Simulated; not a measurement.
## W₁₆CO: 6 runs along one coordinate

System: W₁₆CO (slab, 18 atoms in the cell).
Method: DFT PBE, scalar-relativistic, plane waves, PAW, PAW set soft_1, no spin polarisation.

The 6 runs differ only in the geometry, by a shift of atoms along one path in a fixed cell. The shift s is measured from run 4: C17 moves along the Cartesian direction (0.00, 0.00, 1.00), and O18 with it in fixed proportion. The structure derives from an entry of the Crystallography Open Database.

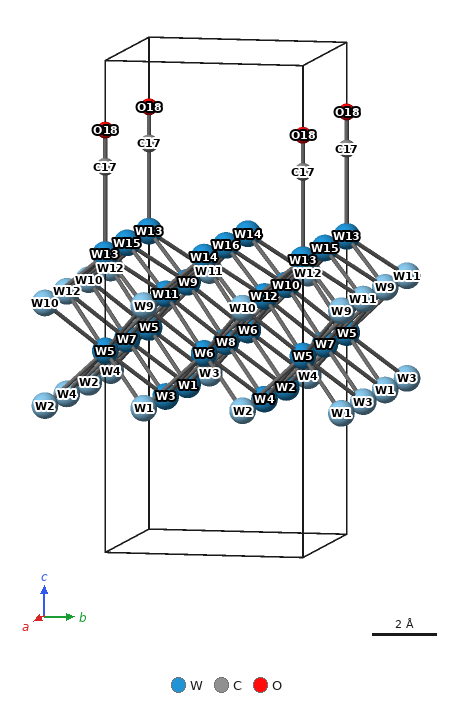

Figure 1. The structure of run 4 (ball-and-stick view of the cell of the calculation, with the vacuum cut short, seen slightly off an axis; neighbours outside the cell are drawn fainter; atoms are numbered from 1 in the order of the input). An atom can appear more than once, as a periodic image.

**Input of run 4**
```yaml
crystal:
  lattice:
    - [6.3673983408, 0.0, 0.0]
    - [0.0, 6.3673983408, 0.0]
    - [0.0, 0.0, 22.6425775155]
  atoms:
    - { symbol: W, position: [0.25, 0.25, 0.1766583331] }
    - { symbol: W, position: [0.25, 0.75, 0.1766583331] }
    - { symbol: W, position: [0.75, 0.25, 0.1766583331] }
    - { symbol: W, position: [0.75, 0.75, 0.1766583331] }
    - { symbol: W, position: [0.0, 0.0, 0.2469617067] }
    - { symbol: W, position: [0.0, 0.5, 0.2469617067] }
    - { symbol: W, position: [0.5, 0.0, 0.2469617067] }
    - { symbol: W, position: [0.5, 0.5, 0.2469617067] }
    - { symbol: W, position: [0.25, 0.25, 0.3202031065] }
    - { symbol: W, position: [0.25, 0.75, 0.3202031065] }
    - { symbol: W, position: [0.75, 0.25, 0.3202031065] }
    - { symbol: W, position: [0.75, 0.75, 0.3202031065] }
    - { symbol: W, position: [0.0, 0.0, 0.3816958343] }
    - { symbol: W, position: [0.0, 0.5, 0.3816958343] }
    - { symbol: W, position: [0.5, 0.0, 0.3816958343] }
    - { symbol: W, position: [0.5, 0.5, 0.3816958343] }
    - { symbol: C, position: [0.0, 0.0, 0.5044733758] }
    - { symbol: O, position: [0.0, 0.0, 0.5557042924] }
basis:
  ecutwfc: 420
kpoints:
  mp_grid: { grid: [4, 4, 1] }
hamiltonian:
  xc: pbe
  pseudopotentials: { kind: paw, paw: { folder: soft_1 } }
scf:
  occupations: { method: gaussian, width: 0.1 }
output:
  forces: true
  eigenvalues: true
efield:
  axis: 3
  dipole_correction: true
  ramp_width: 0.04
```

Command:
```bash
dft run input.yaml --threads 8 --pin off --max-ram 22528MiB --backend cpu --events-out ev --progress --plain --runs-dir out
```

Run 2 differs from it as follows:
```diff
-    - { symbol: C, position: [0.0, 0.0, 0.5044733758] }
-    - { symbol: O, position: [0.0, 0.0, 0.5557042924] }
+    - { symbol: C, position: [0.0, 0.0, 0.4832743758] }
+    - { symbol: O, position: [0.0, 0.0, 0.5345052924] }
```

**Results, with one run withheld**

```csv
run,shift s of C17 (Å),"free energy per atom, from the lowest run given (meV)",force along the path (eV/Å)
1,−0.7000,0.00,−0.495
2,−0.4800,?,?
3,−0.2600,42.03,−1.985
4,0.0000,67.00,−1.430
5,0.3500,87.11,−0.685
6,0.8500,97.64,−0.172
```

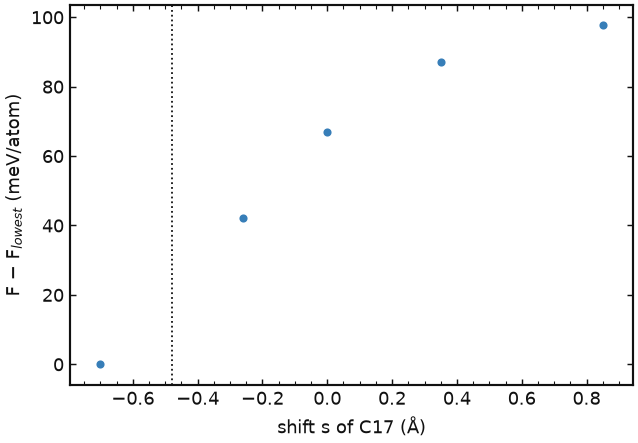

Figure 2. Free energy per atom of the runs given; the dotted line marks run 2.

Estimate the energy of run 2 from the others.

A cubic polynomial in the coordinate, fitted to the 5 runs given, misses them by at most 1.59 meV per atom. With x = s − 0.0480, it reads F = 69.069 + 74.61 x − 35.969 x² − 15.99 x³ (meV per atom). At run 2 it gives 22.00 meV per atom, and the run itself gives 17.13. The slope of the fit gives a force −dF/ds of −1.786 eV/Å along the path (summed over the atoms that move), and the printed forces give −1.952 eV/Å. The fit has no minimum inside this range. The fit misses that run by 4.87 meV per atom.

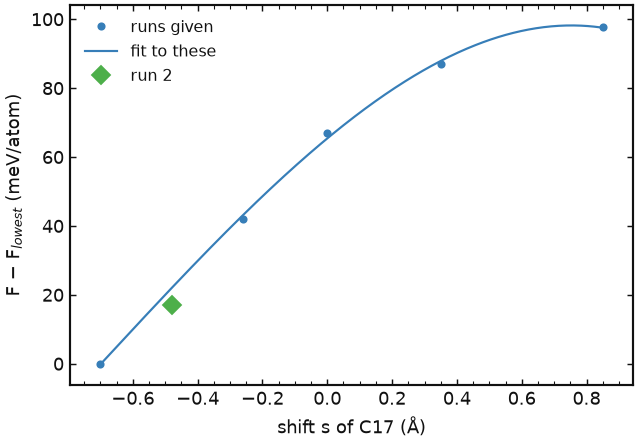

Figure 3. The fit and the withheld run.

**Output, shortened to warnings, some set-up lines, iterations and results (run 2)**
```
Basis set: ecut = 420 eV, 17927 PW (Γ), exchange–correlation on 90×90×320 points (8 copies of the dense FFT grid, shifted against one another)
Symmetry: 8 space group operations
k-points: 6 of 16
Initial density: superposition of atomic densities (neutral atoms: chi_scale 0, normalization atom)
[...]
SCF iter   1: F=—  HF=-166985.648835 eV  |F-HF|=—  |Δ(HF+E_count)|=         —  Δρ=4.78e-2  dr2=1.21e2  ethr=3.10e-3  p=-0.000 e·Å  D=-1.24e-7 V/Å  ΔV_dip=0.00 eV  …
SCF iter   2: F=—  HF=-166979.161316 eV  |F-HF|=—  |Δ(HF+E_count)|=    6.49e0  Δρ=3.92e-2  dr2=9.63e1  ethr=3.10e-3  p=-0.109 e·Å  D=-2.16e-2 V/Å  ΔV_dip=0.49 eV  …
SCF iter   3: F=—  HF=-166972.006859 eV  |F-HF|=—  |Δ(HF+E_count)|=    7.15e0  Δρ=7.31e-3  dr2=3.82e0  ethr=3.10e-3  p=-0.047 e·Å  D=-9.23e-3 V/Å  ΔV_dip=0.21 eV  …
SCF iter   4: F=—  HF=-166971.690565 eV  |F-HF|=—  |Δ(HF+E_count)|=   3.16e-1  Δρ=2.36e-3  dr2=9.50e-2  ethr=1.63e-3  p=-0.089 e·Å  D=-1.76e-2 V/Å  ΔV_dip=0.40 eV  …
SCF iter   5: F=—  HF=-166971.675187 eV  |F-HF|=—  |Δ(HF+E_count)|=   1.54e-2  Δρ=9.60e-4  dr2=1.54e-2  ethr=4.06e-5  p=-0.081 e·Å  D=-1.59e-2 V/Å  ΔV_dip=0.36 eV  …
SCF iter   6: F=—  HF=-166971.676329 eV  |F-HF|=—  |Δ(HF+E_count)|=   1.14e-3  Δρ=3.23e-4  dr2=3.65e-3  ethr=6.57e-6  p=-0.081 e·Å  D=-1.59e-2 V/Å  ΔV_dip=0.36 eV  …
SCF iter   7: F=—  HF=-166971.676416 eV  |F-HF|=—  |Δ(HF+E_count)|=   8.69e-5  Δρ=1.19e-4  dr2=4.14e-4  ethr=1.56e-6  p=-0.082 e·Å  D=-1.62e-2 V/Å  ΔV_dip=0.37 eV  …
SCF iter   8: F=—  HF=-166971.676474 eV  |F-HF|=—  |Δ(HF+E_count)|=   5.82e-5  Δρ=4.58e-5  dr2=5.19e-5  ethr=1.77e-7  p=-0.082 e·Å  D=-1.61e-2 V/Å  ΔV_dip=0.36 eV  …
SCF iter   9: F=—  HF=-166971.676101 eV  |F-HF|=—  |Δ(HF+E_count)|=   3.72e-4  Δρ=1.74e-5  dr2=6.38e-6  ethr=2.22e-8  p=-0.082 e·Å  D=-1.61e-2 V/Å  ΔV_dip=0.36 eV  …
SCF iter  10: F=—  HF=-166971.676104 eV  |F-HF|=—  |Δ(HF+E_count)|=   2.32e-6  Δρ=6.81e-6  dr2=9.27e-7  ethr=2.73e-9  p=-0.082 e·Å  D=-1.61e-2 V/Å  ΔV_dip=0.36 eV  …
SCF iter  11: F=—  HF=-166971.676104 eV  |F-HF|=—  |Δ(HF+E_count)|=   2.66e-7  Δρ=2.97e-6  dr2=2.02e-7  ethr=3.96e-10  p=-0.082 e·Å  D=-1.61e-2 V/Å  ΔV_dip=0.36 eV  …
SCF iter  12: F=-166971.676104 eV  HF=-166971.676104 eV  |F-HF|=1.58e-8  |Δ(HF+E_count)|=   6.64e-8  Δρ=1.11e-6  dr2=2.62e-8  ethr=4.27e-11  p=-0.082 e·Å  D=-1.61e-2 V/Å  …
SCF 1 converged in 12 iterations: F = -166971.676104 eV  dr2 = 2.62e-8
SCF converged after 12 iterations
Free energy (F): -166971.676104 eV
Harris-Foulkes:  -166971.676104 eV  (|F-HF|=1.58e-8)
Internal energy: -166971.537146 eV  (E = F + TS)
E sigma→0 (E₀):  -166971.606625 eV
Entropy (-TS):   -0.138958 eV (-7.720 meV/atom)
Fermi energy:    3.310517 eV
Dipole field:    D = -0.016068 V/Å  (p = -0.081518 e·Å, saw-weighted, corrected)
Work function:   Φ+ = 4.5153 eV   Φ− = 4.1514 eV
Levels:          The Fermi level and band energies are counted from a zero that moves with the ramp; work functions are not
--- Per-component energies (eV) ---
  E_band       = -5574.034900
  E_kinetic    = 6954.756546
  E_local      = -233104.058272  (includes V_loc(G=0)·N_el)
  E_nonlocal   = -318.885514
  E_hartree    = 113676.868227
  E_xc         = -4368.461504
  E_vxc        = -3805.992982  (∫ρ·V_xc dr)
  E_paw        = -137506.311936  (= ΣΔE_a)
  E_vpaw       = -2648.154589  (= ΣTr[D̂ρ^β])
  E_aug_tail   = 0.003186  (compensation charges beyond the density's cutoff)
  E_efield     = 0.000655  (sawtooth field / dipole correction)
  E_vefield    = -5.469495  (∫n·V_field dr)
  E_ewald      = 87694.551465
  E_smearing   = -0.138958  (= −TS)
  E_closure    = -0.000000  (closes the sum)
  Σ components = -166971.676104   (vs F -166971.676104, Δ=0.00e0)
--- Forces (eV/Å), atoms counted from 1 ---
  atom   1  W      0.00844745     0.00844745     2.03470063
  atom   2  W      0.00844745    -0.00844745     2.03470063
  atom   3  W     -0.00844745     0.00844745     2.03470063
  atom   4  W     -0.00844745    -0.00844745     2.03470063
  atom   5  W      0.00000000     0.00000000    -2.26009085
  atom   6  W      0.00000000     0.00000000    -2.06287179
  atom   7  W     -0.00000000     0.00000000    -2.06287179
  atom   8  W     -0.00000000     0.00000000    -2.00702738
  atom   9  W      0.16437233     0.16437233    -0.12631041
  atom  10  W      0.16437233    -0.16437233    -0.12631041
  atom  11  W     -0.16437233     0.16437233    -0.12631041
  atom  12  W     -0.16437233    -0.16437233    -0.12631041
  atom  13  W      0.00000000     0.00000000     2.79608612
  atom  14  W     -0.00000000     0.00000000     0.13887594
  atom  15  W      0.00000000     0.00000000     0.13887594
  atom  16  W      0.00000000     0.00000000    -0.36305475
  atom  17  C      0.00000000     0.00000000    -1.44362025
  atom  18  O     -0.00000000     0.00000000    -0.50791080
  max |Σ_I F_I| component: 4.87e-5 eV/Å
```

Notes: Spin–orbit coupling is left out, which matters for W.

Run times: 6 timed runs behind this (PBE single point; inputs of 18 atoms) needed 22 to 28 s of wall time each (median 24 s), on 8 threads of Arm Neoverse N1. The hosts were shared, and the program was a development build.
